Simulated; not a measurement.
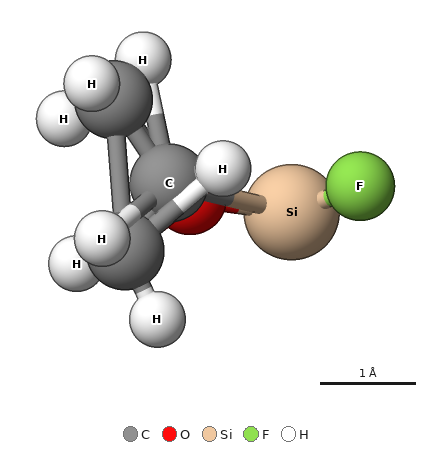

**Figure 1.** The structure as given in the input (ball-and-stick view, seen at a tilt).

# Single-point calculation, with input and output: C₃H₇FOSi (charge −1)

The run: single-point calculation of C₃H₇FOSi, charge −1, multiplicity 2. Method and program: UKS PBEsol/x2c-TZVPPall.

Some settings of this run were made unusual or wrong on purpose. The geometry comes from this level: PBE0-D4/def2-TZVP.

**The input**
```yaml
crystal:
  periodic: [false, false, false]
  atoms:
    - {symbol: C, position_ang: [-0.232103, -0.782955, 0.633040]}
    - {symbol: C, position_ang: [0.076088, 0.031861, 0.038529]}
    - {symbol: C, position_ang: [0.275518, -0.240333, -0.814430]}
    - {symbol: O, position_ang: [-0.555620, 0.613050, 0.019779]}
    - {symbol: Si, position_ang: [-0.623299, 1.797824, 0.310833]}
    - {symbol: F, position_ang: [0.305876, 1.997409, 0.791409]}
    - {symbol: H, position_ang: [-0.859334, -0.941150, 0.282417]}
    - {symbol: H, position_ang: [0.270455, -1.315519, 0.666923]}
    - {symbol: H, position_ang: [-0.394278, -0.559730, 1.153327]}
    - {symbol: H, position_ang: [0.602785, 0.308618, 0.370464]}
    - {symbol: H, position_ang: [0.756968, -0.759127, -0.820007]}
    - {symbol: H, position_ang: [-0.250687, -0.464763, -1.107364]}
    - {symbol: H, position_ang: [0.471383, 0.313648, -1.355184]}
basis:
  gaussian: {orbitals: x2c-TZVPPall}
total_charge: -1
magnetization: {spin_polarized: true, initial_magnetization: 1}
hamiltonian: {xc: {name: PBEsol}}
output: {forces: true}
```

Machine: 4 threads of Intel Xeon @ 2.50GHz, 180 GiB of memory available, shared host.

Run as:
```bash
dft run in.yaml --threads 4 --pin off --events-out ev --progress --plain --max-ram 11315MiB
```

**The program's output**
```
Functional definition: PBEsol
  name "PBEsol"
  cite "Perdew et al., Phys. Rev. Lett. 100, 136406 (2008) doi:10.1103/PhysRevLett.100.136406"
  cite "Perdew, Burke & Ernzerhof, Phys. Rev. Lett. 77, 3865 (1996) doi:10.1103/PhysRevLett.77.3865"
  parent pbesol
  exchange = pbesol_x
  correlation = pbesol_c
1562 factors; their error is unknown
mean field evaluation 1: about -15655.3290 eV, gradient 1.4e2 eV
mean field evaluation 2: about -15253.8841 eV, gradient 3.2e2 eV
mean field evaluation 4: about -15707.4764 eV, gradient 3.8e1 eV
mean field evaluation 8: about -15712.5965 eV, gradient 4.7e-1 eV
mean field evaluation 16: about -15712.5911 eV, gradient 1.4e-2 eV
mean field evaluation 32: about -15711.5393 eV, gradient 6.4e0 eV
mean field -15712.59112905 eV, -577.4270736159 hartree, gradient 7.1e-6 eV, S^2 0.754546; 7 other end points of the search recorded, 0 dependent functions left out
the calculation of the forces begins
reference -15712.59116779 eV, -577.4270750394 hartree; 29, 28 occupied and 266, 267 virtual orbitals, 1562 factors
Total energy: -15712.59116779 eV, -577.4270750394 hartree
Relativity: scalar
Atom 0 at    -0.232103    -0.782955     0.633040 Å, force    16.574224   -40.625956   -32.716959 eV/Å
Atom 1 at     0.076088     0.031861     0.038529 Å, force    41.063473   -40.750927    39.324300 eV/Å
Atom 2 at     0.275518    -0.240333    -0.814430 Å, force    47.067228     3.101922   -52.399908 eV/Å
Atom 3 at    -0.555620     0.613050     0.019779 Å, force   -96.088760    54.470359   -10.034006 eV/Å
Atom 4 at    -0.623299     1.797824     0.310833 Å, force   -95.730080    26.996069   -36.032078 eV/Å
Atom 5 at     0.305876     1.997409     0.791409 Å, force    91.608184    22.563586    48.268822 eV/Å
Atom 6 at    -0.859334    -0.941150     0.282417 Å, force   -30.788740   -10.980576   -15.604323 eV/Å
Atom 7 at     0.270455    -1.315519     0.666923 Å, force    24.055174   -27.433154     2.462139 eV/Å
Atom 8 at    -0.394278    -0.559730     1.153327 Å, force   -24.892512    32.422954    81.652372 eV/Å
Atom 9 at     0.602785     0.308618     0.370464 Å, force    43.058110    18.575974    24.959257 eV/Å
Atom 10 at     0.756968    -0.759127    -0.820007 Å, force    29.920334   -31.438204    -2.821502 eV/Å
Atom 11 at    -0.250687    -0.464763    -1.107364 Å, force   -52.765109   -23.746027   -30.659784 eV/Å
Atom 12 at     0.471383     0.313648    -1.355184 Å, force     6.918475    16.843981   -16.398330 eV/Å
Dipole moment:     0.844254    -1.372860     0.188614 e Å
```

**What the run reported**

| quantity | value |
| --- | --- |
| outcome | converged |
| total energy | −15712.5912 eV |
| ⟨S²⟩ | 0.755 |
| SCF solution under orbital rotations | stable |
| largest force (length of the vector) | 110.909 eV/Å |
| wall time | 32 s (CPU time 1.8 min) |
| peak memory | 0.84 GiB |

The input was spoiled on purpose: squeeze. The run converged all the same; its numbers are those of the faulty input and shouldn't be used.
